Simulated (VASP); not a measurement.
# Majority and minority states of MnBi₂Te₄

MnBi₂Te₄ (space group R3̄m, No. 166), with a = 4.323 Å and c = 40.356 Å. Computed with PBEsol+U in VASP (9 × 9 × 9 k-points). An effective U acts on Mn d (5 eV). Moments: Mn 4.6 μB, on a single atom of the cell. Other orders can lie lower. The curves are smoothed (Gaussian, σ = 0.1 eV). Projections count the spheres around the atoms.

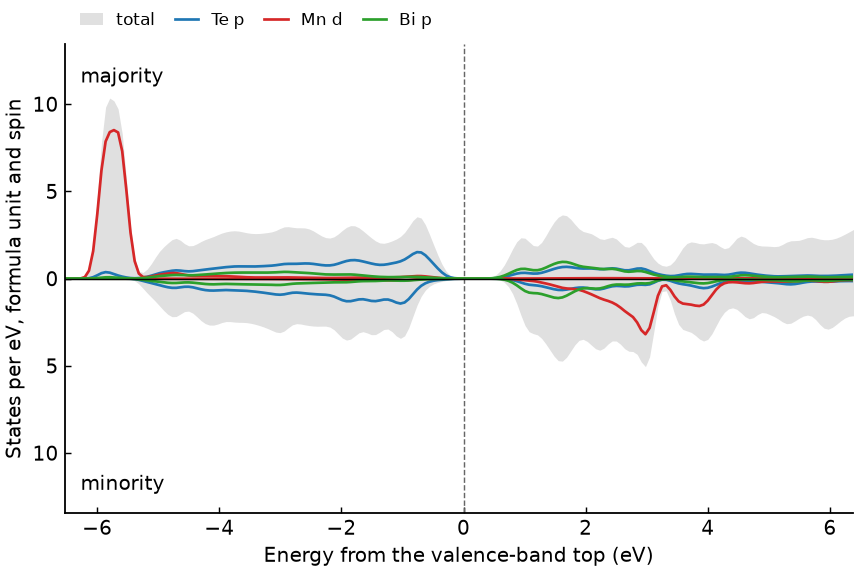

The net spin moment, the surplus of filled majority states, is 5.00 μB per formula unit. The gap is 0.4 eV wide, both spins counted. Averaged over filled and empty states, the Mn d states of the two spins are centred at −5.3 and 2.9 eV, an exchange splitting of 8.2 eV, to which U adds.

Spin–orbit coupling is left out. It splits the 6p states of Bi by over 1 eV, which narrows such gaps, often by several tenths of an eV.

The run (VASP, SCF and DOS, PBEsol+U, spin-polarised, MnBi2Te4, 7 atoms, k-mesh 9×9×9, cutoff 400 eV) took 7.5 min on 4 MPI ranks of Intel Xeon Platinum 8375C at 2.90GHz (Ice Lake), shared host.
